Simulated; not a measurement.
# Valence photoemission of 1T-CdI₂ monolayer: which shell makes which peak

1T-CdI₂ monolayer, a = 4.286 Å in the plane. Computed with PBEsol (a plane-wave cutoff of 420 eV and 6 × 6 × 1 k-points). Each shell's density of states is weighted with its atomic cross section and its angular factor (linearly polarised light, analyser at 30°) and broadened (Gaussian of 0.45 eV, Lorentzian of 0.05 eV growing by 0.05 eV per eV of depth). Atoms further below the surface count less.

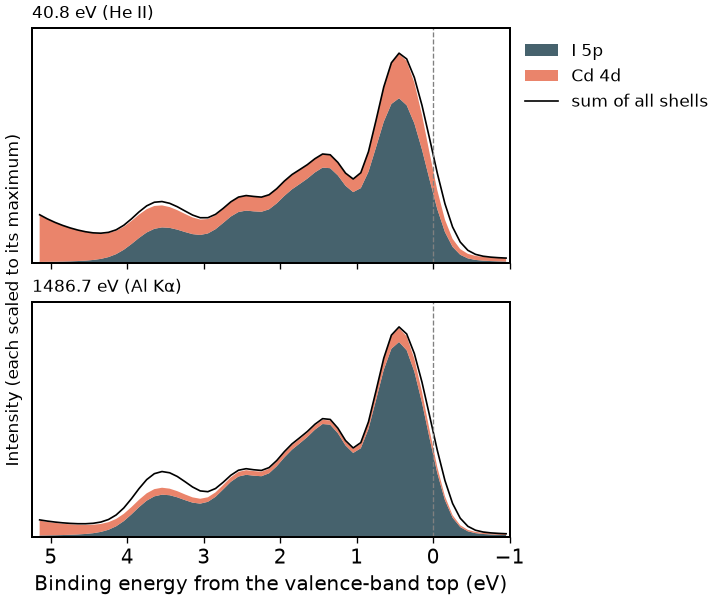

At 40.8 eV the plotted intensity is mostly I 5p (70 %) with Cd 4d (29 %). At 1486.7 eV the plotted intensity is mostly I 5p (86 %). The share of I 5p grows the most on going to the higher photon energy. Between 40.8 and 1486.7 eV the cross section per electron falls by a factor of 1400 for Cd 4d and of 260 for I 5p. Other strong lines lie outside the plot: Cd 4d at 7.2 eV and I 5s at 11.3 eV (with 1486.7 eV photons). Measured levels of such inner shells lie deeper. Spin–orbit coupling, left out here, splits the Cd 4d line. With the lifetime broadening chosen here, their tails reach into the plot and count in the shares.

The levels are Kohn–Sham ones, so measured peaks can lie elsewhere, and satellites and background are missing. The run has no spin–orbit coupling, which matters for I.

The run (SCF, states at listed k-points, fields at the nuclei and DOS, PBEsol, CdI2, 3 atoms, k-mesh 6×6×1, cutoff 420 eV) took 5.7 s on 4 threads of Intel Xeon Platinum 8488C (Sapphire Rapids), shared host.
